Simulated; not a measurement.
# Infrared spectrum of Li₃ClO from first principles

Li₃ClO (space group Pm3̄m, No. 221), a = 3.840 Å. Zone-centre modes computed with PBEsol by linear response (a plane-wave cutoff of 420 eV and 6 × 6 × 6 k-points), at the computed lattice constants. Each line is drawn with a width of 6 cm⁻¹, chosen for the plot; the lines are those of transverse modes, and the longitudinal ones of polar modes lie higher.

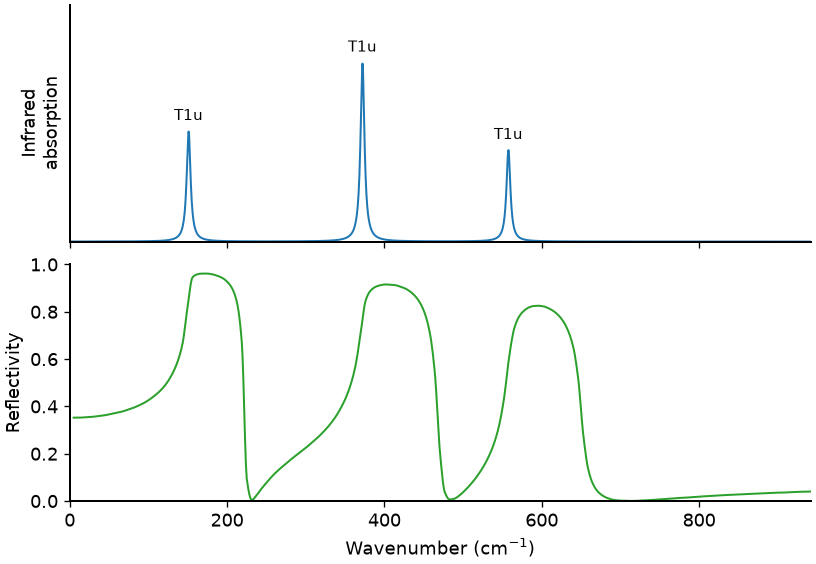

The primitive cell has five atoms, so there are 12 optical modes at the zone centre; they fall on four frequencies. The strongest infrared line is the T1u one at 372.1 cm⁻¹. The crystal has a centre of inversion, so no mode shows in both spectra. The mode at 224 cm⁻¹ has next to no strength in either spectrum. The vibrations raise the dielectric constant from 3.24 (electrons alone) to 15.30. More than 80 % of the light is reflected from about 150 to 215 cm⁻¹, from about 375 to 450 cm⁻¹ and from about 575 to 615 cm⁻¹: reststrahlen bands. The reflectivity treats each mode as an oscillator whose damping is assumed to be 2 % of its frequency.

| frequency (cm⁻¹) | modes | symmetry | infrared (strongest = 100) |
| --- | --- | --- | --- |
| 151.1 | 3 | T1u | 62 |
| 223.8 | 3 | T2u | 0 |
| 372.1 | 3 | T1u | 100 |
| 557.6 | 3 | T1u | 51 |

The run (DFPT phonons and Raman tensors, PBEsol, Li3ClO, 5 atoms, k-mesh 6×6×6, cutoff 420 eV) took 44 s on 4 threads of Arm Neoverse V2, shared host.
